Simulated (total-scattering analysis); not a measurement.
# Bhatia–Thornton structure factors of amorphous Au₅₀Cu₅₀

Amorphous Au₅₀Cu₅₀ at 300 K, in a periodic box of 600 atoms; classical molecular dynamics, EAM universal-3 functions (Foiles, Baskes and Daw, Phys. Rev. B 33, 7983 (1986)). The density is 14.53 g/cm³. All curves are averages over 8.4 ps. How it was made: 600 atoms placed at random at 13.5 g/cm³, melted at 1830 K for 8 ps, cooled at 50 K/ps. So fast a quench leaves no time for crystals.

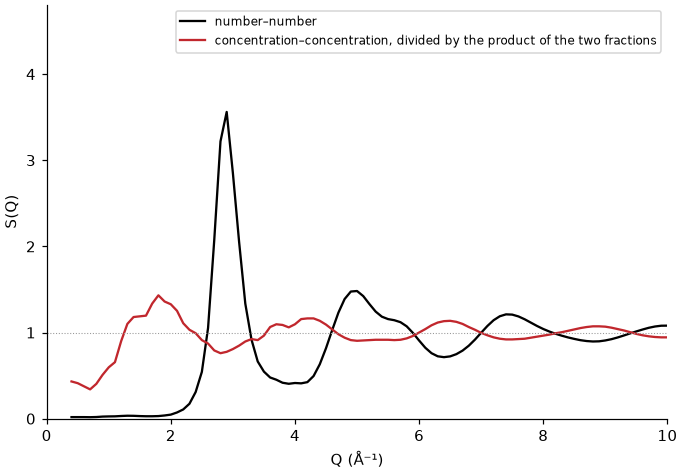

The number–number function only asks where atoms sit, not which kind they are. It is highest at 2.88 Å⁻¹. The concentration function asks how Cu and Au are spread over those places. It would be 1 at every Q in a random mix; here it lies between 0.34 and 1.43. Counted within 3.6 Å, 57 % of the neighbours of Cu are Au, which makes up 50 % of all atoms, and 52 % of those of Au are Cu (50 % of all atoms): unlike neighbours are preferred.

Values given without a source come from calculations.

Run time: 17 s on 1 thread of Arm Neoverse V2, shared host (LAMMPS, dynamics of 26870 steps in all, CuAu, 600 atoms).
